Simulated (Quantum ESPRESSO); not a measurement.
# InSe: crystal structure

InSe in the hexagonal space group P6̄m2, a = 4.041 Å and c = 16.812 Å. Cell and atoms were relaxed with vdW-DF2 in Quantum ESPRESSO.

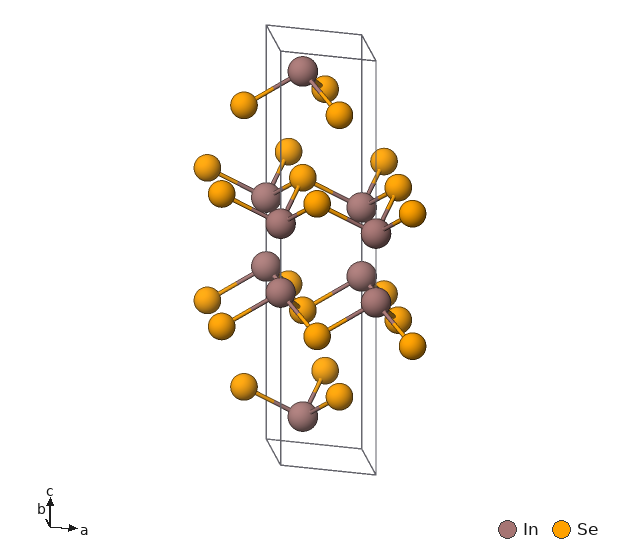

The frame is the conventional cell. Atoms beyond the cell are drawn where they complete the neighbours of those inside.

Each In has three Se neighbours, 2.67 Å away. Each Se is bound to three In. The bonds drawn link the atoms into layers; none run from one layer to the next.

With 4 formula units in a cell of 237.8 Å³ the density is 5.41 g/cm³.

Cost of the run (Quantum ESPRESSO's pw.x, cell relaxation, rev-vdW-DF2, InSe, 8 atoms, k-mesh 6×6×1, cutoff 612.3 eV): 11 min of wall time on 4 MPI ranks of Arm Neoverse V2, shared host.

[This study's Quantum ESPRESSO runs used version 7.5.]
